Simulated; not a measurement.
# From LDA to G0W0: SiO2 (I2_12_12_1), part 2 of 2

Aim: the quasiparticle gap of SiO2 (I2_12_12_1), starting from LDA.

LDA, then G0W0 on it, plane waves, PAW. Known limits of the many-body steps: finite bands, screening cutoff and k mesh; no spin-orbit coupling in G0W0.

So far. Step 3 (Bands along the symmetry lines): Over mesh and path the gap is 5.387 eV, from k = (0.000, 0.000, 0.450) to k = Γ. The least direct gap found is 5.447 eV, at k = Γ. On the 8×8×8 mesh alone the same run gives 5.390 eV, so that mesh misses an edge of LDA: 5.390 − 5.387 = +0.003 eV.

In doubt: masses and optical values from hybrid runs of this build are listed as unsure (in some of the runs), which bears on the screening that GW takes from such a start.

### 4. The quasiparticle correction

G0W0 replaces the xc potential by a self-energy built once from the orbitals of the start. Levels are corrected in the window of bands that the input names, at points of the mesh.

This step: G0W0 on LDA, plane waves, PAW; PAW set soft_1.

Input file input.yaml:

```yaml
crystal:
  lattice:
    - [-2.0577, 2.21005, 7.7862]
    - [2.0577, -2.21005, 7.7862]
    - [2.0577, 2.21005, -7.7862]
  atoms:
    - { symbol: Si, position: [0.5607868973, 0.8107868973, 0.75] }
    - { symbol: Si, position: [0.9392131027, 0.6892131027, 0.25] }
    - { symbol: Si, position: [0.8127622467, 0.0627622467, 0.75] }
    - { symbol: Si, position: [0.6872377533, 0.4372377533, 0.25] }
    - { symbol: O, position: [0.7002343136, 0.367965519, 0.8113341253] }
    - { symbol: O, position: [0.0566313938, 0.8889001883, 0.6886658747] }
    - { symbol: O, position: [0.7997656864, 0.6110998117, 0.6677312054] }
    - { symbol: O, position: [0.4433686062, 0.132034481, 0.8322687946] }
    - { symbol: O, position: [0.25, 0.5792044113, 0.3292044113] }
    - { symbol: O, position: [0.75, 0.9207955887, 0.1707955887] }
    - { symbol: O, position: [0.5629544324, 0.75, 0.3129544324] }
    - { symbol: O, position: [0.9370455676, 0.25, 0.1870455676] }
kpoints:
  mp_grid: { grid: [6, 6, 6] }
hamiltonian:
  xc: lda
  pseudopotentials: { kind: paw, paw: { folder: soft_1 }, xc_functional: pbe }
scf:
  occupations: { method: fixed }
gw:
  n_empty_bands: 776
  ecut_chi: 180.0
  qp_bands: [v4, c4]
  qp_kpoints: band_edges
  screening: { model: contour_deformation }
```

Launch:

```console
$ dft run input.yaml --threads 3 --pin off --max-ram 92160MiB --backend cuda --events-out ev --progress --plain --runs-dir out --devices 1 --max-vram 13GiB
```

Numbers of over 12 decimals in the logs are rounded to 6 here.

Output:

```text
GPUs: using 1 of 1 available (devices: 1).
[...]
GPU FFT provider: cuFFT
GPU libraries: cuBLAS 13.8.2, cuFFT 12.4.0, cuSOLVER 12.3.4
Crystal: 12 atoms, lattice volume = 141.635 Å³
Basis set: ecut = 420 eV, 2739 PW (Γ)
Bands: 44, of which v1, the nominal top of the filled ones, is band 32 counted from 1 (31 counted from 0)
Symmetry: 4 space group operations
[...]
k-points: 46 of 216 (time reversal used)
[...]
GPU buffer pool allocated for 216000 grid points (all kernels)
[...]
SCF iter   1: F=—  HF=-6894.860999 eV  |F-HF|=—  |Δ(HF+E_count)|=         —  Δρ=1.24e-1  dr2=1.94e1  ethr=3.10e-3  ⟨swp⟩=5.0  Hψ=8569  notcnv=0  defer=376
[...]
SCF iter   9: F=-6889.045684 eV  HF=-6889.045684 eV  |F-HF|=2.27e-8  |Δ(HF+E_count)|=   1.23e-7  Δρ=6.91e-6  dr2=5.76e-8  ethr=1.56e-10  ⟨swp⟩=15.5  Hψ=12126  notcnv=0
SCF 1 converged in 9 iterations: F = -6889.045684 eV  dr2 = 5.76e-8
[...]
NSCF: frozen V_eff on 46 k-points, pencils in batches of 32, up to order 176
the band table was solved once the SCF had ended and its energy, with any forces and stress, was formed, with the checks that follow a solve (9034 applications of the Hamiltonian). They found nothing against the state; the energy, forces and stress were not computed again (output.eigenvalues in the input reference)
[...]
G₀W₀ screening: q 1/46
[... further progress lines ...]
[...]
SCF converged after 9 iterations
Free energy (F): -6889.045684 eV
[...]
Internal energy: -6889.045684 eV  (E = F + TS)
E sigma→0 (E₀):  -6889.045684 eV
Fermi energy:    2.735113 eV
[...]
--- Band table (eV; the first three rows and the last of 46) ---
  k-point 0: bands = [... 28 lower, 2.3663, 2.5432, 2.5802, 2.6885, 8.1358, 10.2741, 10.3624, 11.1313, ... 8 higher]
  k-point 1: bands = [... 28 lower, 2.2810, 2.4844, 2.5789, 2.6584, 8.9392, 10.5445, 10.8613, 11.3079, ... 8 higher]
  k-point 2: bands = [... 28 lower, 2.3782, 2.4088, 2.6387, 2.7139, 10.5106, 10.9491, 11.3642, 11.9333, ... 8 higher]
  k-point 45: bands = [... 28 lower, 2.3862, 2.5371, 2.5579, 2.7086, 8.9631, 9.6903, 10.1046, 10.5727, ... 8 higher]
--- G₀W₀: contour deformation, 6 samples at zero and on the imaginary axis and 3 off it, 216 q-points, 776 empty bands' worth ---
  eigenvalues of the whole cell's RPA ε∞ on this k-mesh (on a slab, of 1 + 4πα/V) = 2.3235, 2.5844, 2.6452; static W/v taken at q = 0 is 0.405662
  gw.qp_kpoints: band_edges: 46 of 46 stored k-points solved, in 1 pass; an edge of the gap read off the rows below is read off those points alone
    ik  band        ε_KS         Σx   Σc(E_QP)       V_xc       Z   E_QP_lin       E_QP  E_QP is
     0    29      2.3663   -26.2373     4.1902   -20.3507  0.7961     0.6431     0.6699  root
     0    30      2.5432   -26.4010     4.1553   -20.5535  0.7981     0.8255     0.8510  root
     0    31      2.5802   -26.5487     4.2121   -20.6773  0.7955     0.8957     0.9210  root
     0    32      2.6885   -26.5618     4.1450   -20.7644  0.7970     1.0118     1.0361  root
     0    33      8.1358    -8.9642    -3.7114   -14.1852  0.8548     9.6574     9.6454  root
     0    34     10.2741    -6.1751    -3.9524   -11.7260  0.8577    11.8878    11.8726  root
     0    35     10.3624    -8.2888    -4.0685   -14.1782  0.8426    12.2057    12.1834  root
     0    36     11.1313    -8.3427    -4.0162   -14.0630  0.8461    12.8544    12.8354  root
     1    29      2.2810   -26.2574     4.1843   -20.3830  0.7958     0.5642     0.5909  root
     1    30      2.4844   -26.3825     4.1522   -20.5386  0.7980     0.7672     0.7927  root
     1    31      2.5789   -26.4381     4.2041   -20.5645  0.7959     0.8839     0.9095  root
     1    32      2.6584   -26.5454     4.1630   -20.7245  0.7967     0.9758     1.0005  root
     1    33      8.9392    -9.5742    -3.7765   -14.9572  0.8489    10.5602    10.5457  root
     1    34     10.5445    -8.3580    -4.1502   -14.3567  0.8419    12.4164    12.3929  root
     1    35     10.8613    -6.6628    -4.0516   -12.3905  0.8526    12.5553    12.5374  root
     1    36     11.3079    -7.6291    -4.1550   -13.5298  0.8474    13.0742    13.0536  root
     2    29      2.3782   -26.3110     4.1380   -20.5032  0.7966     0.6830     0.7085  root
     2    30      2.4088   -26.4697     4.1678   -20.6135  0.7973     0.6948     0.7204  root
     2    31      2.6387   -26.6347     4.1846   -20.7901  0.7963     0.9540     0.9789  root
     2    32      2.7139   -26.6855     4.1869   -20.8505  0.7962     1.0414     1.0658  root
     2    33     10.5106    -9.8161    -4.0567   -15.6891  0.8394    12.3491    12.3269  root
     2    34     10.9491    -9.0162    -4.3558   -15.2988  0.8406    12.9022    12.8759  root
     2    35     11.3642    -8.2860    -4.3179   -14.4543  0.8457    13.2384    13.2146  root
     2    36     11.9333    -7.6063    -4.3561   -13.8213  0.8424    13.8176    13.7922  root
     3    29      2.4256   -26.5188     4.1634   -20.6812  0.7964     0.7260     0.7515  root
     3    30      2.5358   -26.7163     4.1594   -20.8944  0.7970     0.8487     0.8733  root
     3    31      2.6970   -26.6710     4.1583   -20.8703  0.7966     1.0307     1.0548  root
     3    32      2.7351   -26.7554     4.1750   -20.9416  0.7962     1.0724     1.0964  root
     3    33     11.0257    -8.8331    -4.3466   -15.0842  0.8442    12.9553    12.9302  root
     3    34     11.0701    -8.6326    -4.3268   -14.8440  0.8445    12.9795    12.9548  root
     3    35     11.9928    -9.6942    -4.5260   -16.2282  0.8326    14.0328    14.0008  root
     3    36     12.1135    -8.9129    -4.4265   -15.2678  0.8323    14.0721    14.0418  root
     4    29      2.2561   -26.2258     4.1838   -20.3524  0.7957     0.5398     0.5665  root
     4    30      2.4898   -26.3214     4.1464   -20.4801  0.7982     0.7692     0.7948  root
     4    31      2.5882   -26.4185     4.2031   -20.5448  0.7960     0.8921     0.9177  root
     4    32      2.6512   -26.5146     4.1628   -20.6922  0.7968     0.9668     0.9915  root
     4    33      8.6579    -9.3721    -3.7213   -14.6519  0.8512    10.2296    10.2164  root
     4    34     10.4568    -8.1296    -4.1146   -14.0660  0.8435    12.3010    12.2786  root
     4    35     10.6673    -6.5009    -4.0071   -12.1482  0.8544    12.3243    12.3076  root
     4    36     11.0608    -7.6514    -4.0819   -13.4625  0.8484    12.8095    12.7899  root
[...]
44    33     10.1858    -9.3944    -3.9778   -15.0945  0.8430    11.9273    11.9079  root
    44    34     10.4156    -9.2541    -4.1737   -15.2662  0.8440    12.2758    12.2539  root
    44    35     10.7717    -6.9923    -4.0058   -12.6470  0.8522    12.4379    12.4206  root
    44    36     11.2596    -8.2354    -4.1535   -14.1741  0.8429    13.0671    13.0449  root
    45    29      2.3862   -26.3611     4.1750   -20.4950  0.7968     0.6690     0.6951  root
    45    30      2.5371   -26.4148     4.2107   -20.5168  0.7962     0.8236     0.8498  root
    45    31      2.5579   -26.3021     4.1439   -20.4871  0.7968     0.8615     0.8869  root
    45    32      2.7086   -26.6624     4.1542   -20.8635  0.7972     1.0401     1.0640  root
    45    33      8.9631    -9.3740    -3.7426   -14.7124  0.8484    10.5735    10.5589  root
    45    34      9.6903    -9.4955    -3.8091   -14.9203  0.8487    11.3209    11.3059  root
    45    35     10.1046    -8.3680    -3.9597   -14.1147  0.8446    11.9120    11.8916  root
    45    36     10.5727    -7.1905    -3.9560   -12.8433  0.8521    12.2870    12.2695  root
```

The job ended after 16 min (1 × NVIDIA H100 80GB HBM3 (shared by 6 runs) with 3 threads of AMD EPYC 7R13 (Zen 3), shared host; peak memory 8.4 GiB).

Numbers from this step:

```yaml
bands_summed: 808
rpa_eps_infinity_on_this_mesh_eigenvalues: 2.324, 2.584, 2.645
plane_waves_in_the_screening_matrix: 773
q_points_in_the_mesh: 216
g0w0_gap_over_the_corrected_points: 8.549 eV
k_of_the_valence_top: 0, 0, -0.5
k_of_the_conduction_bottom: 0, 0, 0
starting_gap_on_the_mesh: 5.401 eV
z_at_the_valence_top: 0.7962
z_at_the_conduction_bottom: 0.8548
least_direct_g0w0_gap_over_the_corrected_points: 8.609 eV
```

Over all 46 irreducible mesh points the G0W0 gap is 8.549 eV, from k = (0.000, 0.000, -0.500) to k = Γ. The LDA gap of this run on the mesh is 5.401 eV. The two states that bound the G0W0 gap lie that far apart at the start, so the correction of the gap is 8.549 − 5.401 = +3.148 eV. The start of this run differs from the step before in mesh (8×8×8 and 6×6×6).

Labels follow the order of the start: v1 is the top filled band, c1 the lowest empty one; levels that stay degenerate share a row, the window can cut a multiplet, doubted levels are not marked in this list, bands outside the window were not corrected, and the list may be a part of the corrected levels. The levels before and after the correction (eV, zero at the valence-band top of each column):

```tsv
	conduction bottom	valence top
Kohn-Sham	5.40	0.00
G0W0	8.55	0.00
```

```tsv
	level	occupation	energy (eV)
Kohn-Sham	Γ v3	2	-0.192
Kohn-Sham	Γ v2	2	-0.155
Kohn-Sham	Γ v1	2	-0.047
Kohn-Sham	Γ c1	0	5.401
Kohn-Sham	Γ c2	0	7.539
Kohn-Sham	Γ c3	0	7.627
Kohn-Sham	(0 0 -0.5) v3	2	-0.199
Kohn-Sham	(0 0 -0.5) v2	2	-0.038
Kohn-Sham	(0 0 -0.5) v1	2	0.000
Kohn-Sham	(0 0 -0.5) c1	0	8.291
Kohn-Sham	(0 0 -0.5) c2	0	8.335
Kohn-Sham	(0 0 -0.5) c3	0	9.258
G0W0	Γ v3	2	-0.245
G0W0	Γ v2	2	-0.175
G0W0	Γ v1	2	-0.060
G0W0	Γ c1	0	8.549
G0W0	Γ c2	0	10.776
G0W0	Γ c3	0	11.087
G0W0	(0 0 -0.5) v3	2	-0.223
G0W0	(0 0 -0.5) v2	2	-0.042
G0W0	(0 0 -0.5) v1	2	0.000
G0W0	(0 0 -0.5) c1	0	11.834
G0W0	(0 0 -0.5) c2	0	11.858
G0W0	(0 0 -0.5) c3	0	12.905
```

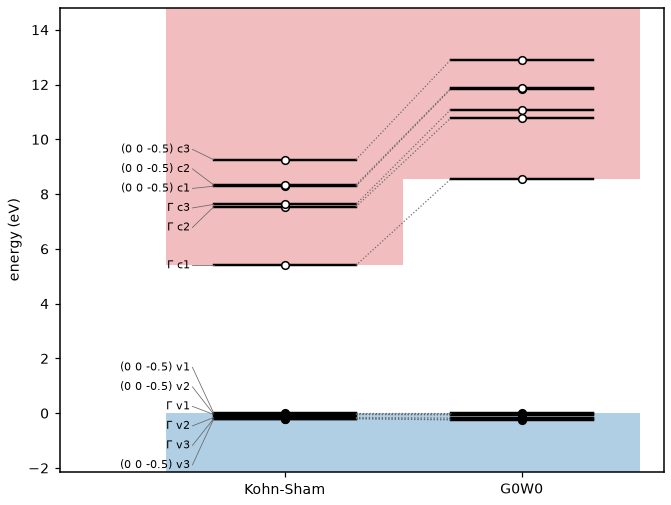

Levels before and after the correction. Shaded: valence and conduction bands. Filled marks are occupied levels, open marks empty ones.

The parts of the quasiparticle energy for the two states that bound the G0W0 gap, in eV on the run's own scale (QP = start + Σx + Σc − Vxc, with Σc at the quasiparticle energy):

```tsv
edge	k	band	start	Σx	Σc	Vxc	Z	QP
valence top	(0.000, 0.000, -0.500)	32	2.735	−26.755	4.175	−20.942	0.796	1.096
conduction bottom	Γ	33	8.136	−8.964	−3.711	−14.185	0.855	9.645
```

### 5. Side by side

Each gap is the least one over the points named; times are wall times on shared hosts, not benchmarks. A G0W0 time includes the run's own self-consistent start. Rows marked * are further runs, not shown as steps, whose inputs differ from the G0W0 step on the same start in the columns given; solver thresholds can differ too.

```tsv
level	mesh	files, cutoff	bands summed, screening	points	gap (eV)	valence top	conduction bottom	least direct gap (eV)	time
LDA	8×8×8	soft_1 PAW, 420 eV	-	mesh and path	5.387	(0.000, 0.000, 0.450)	Γ	5.447	15 s
G0W0@LDA*	6×6×6	soft_1 PAW, 420 eV	159, 54 eV	all 46 irreducible mesh points	8.265	(0.000, 0.000, -0.500)	Γ	8.332	2.5 min
G0W0@LDA*	6×6×6	soft_1 PAW, 420 eV	392, 108 eV	all 46 irreducible mesh points	8.371	(0.000, 0.000, -0.500)	Γ	8.433	5.6 min
G0W0@LDA	6×6×6	soft_1 PAW, 420 eV	808, 180 eV	all 46 irreducible mesh points	8.549	(0.000, 0.000, -0.500)	Γ	8.609	16 min
G0W0@LDA*	4×4×4	soft_1 PAW, 420 eV	392, 108 eV	all 18 irreducible mesh points	8.375	(0.000, 0.000, -0.500)	Γ	8.437	46 s
```

### 6. Outcome

- LDA gap over mesh and path: 5.387 eV, from k = (0.000, 0.000, 0.450) to k = Γ
- G0W0@LDA gap over all 46 irreducible mesh points: 8.549 eV, from k = (0.000, 0.000, -0.500) to k = Γ
- GW settings: 6×6×6 mesh, 776 empty bands, screening to 180 eV, PAW set soft_1 files
- known limits: finite bands, screening cutoff and k mesh; no spin-orbit coupling in G0W0

**Reading.** Over all 46 irreducible mesh points the G0W0 gap is 8.549 eV, from k = (0.000, 0.000, -0.500) to k = Γ. The LDA gap of this run on the mesh is 5.401 eV. The two states that bound the G0W0 gap lie that far apart at the start, so the correction of the gap is 8.549 − 5.401 = +3.148 eV. The valence state moves by 1.096 − 2.735 = −1.639 eV and the conduction state by 9.645 − 8.136 = +1.509 eV, on the run's own scale; with 159 bands the edge states move by −1.168 and +1.696 eV, so the split between the edges depends on the bands and cutoff. Over mesh and path, LDA puts the valence top at k = (0.000, 0.000, 0.450), where no G0W0 correction was computed. The G0W0 gap over the whole zone is therefore not known from this run; at its settings it can only be equal to or under the 8.549 eV found, and no correction is carried over from another point. For the start itself the gap is 5.387 eV over mesh and path and 5.401 eV on the mesh of the G0W0 run, in runs that differ in mesh (8×8×8 and 6×6×6). From 159 bands and 54 eV to 808 bands and 180 eV the gap moves by 8.549 − 8.265 = +0.284 eV (rung by rung 8.265, 8.371, 8.549 eV); bands and screening cutoff rise together, so their parts are not told apart. A line in one over the bands through the two highest rungs gives 8.549 + (8.549 − 8.371) × 392 / (808 − 392) = 8.717 eV, and through the pair below 8.371 + (8.371 − 8.265) × 159 / (392 − 159) = 8.443 eV. The two differ by 0.274 eV, not under the 0.030 eV asked, so the law does not hold well over these rungs and the limit is not known. With the 4×4×4 mesh in place of the 6×6×6 mesh and all else as in the G0W0@LDA row with 392 bands, the gap differs by 8.375 − 8.371 = +0.004 eV, and that of the start by 5.401 − 5.401 = +0.000 eV. G0W0 on other starts in this series, not shown as steps and not all at these settings: 9.235 eV on HSE06 (6×6×6, soft_1 PAW, 392 bands, 108 eV). The G0W0 runs are scalar-relativistic. G0W0 is shown with one set of atomic data (soft_1 PAW), so the error from the files is not known here.

[Paths, hosts, dates, memory and timing lines, banners, echoed tables and standing remarks are left out of the program output.]

[Logs are printed without paths, hosts, clocks, repeated set-up lines and the standing remarks that a program may print on its own settings, such as how far it seeks lower states.]

[Runs of the session that timed out or met a known fault of the program may be left out.]

[Cells called generated may have been cut or substituted from an entry of the Crystallography Open Database or the Materials Project.]

[Hosts, paths, dates, database ids (printed as entryN), source tags and the programs' standing remarks are cut or masked in the printed files.]

[Where an RPA ε∞ is given, it is that of the G0W0 mesh and is not shown converged in it. Names of k-points follow the symmetry that the program found, which can be lower than the space group named. Band edges on a path are those of the sampled points; other points can move an edge, and change direct to indirect where valleys lie close.]

[Hybrid gaps are those of their k-mesh and are not shown converged in it.]
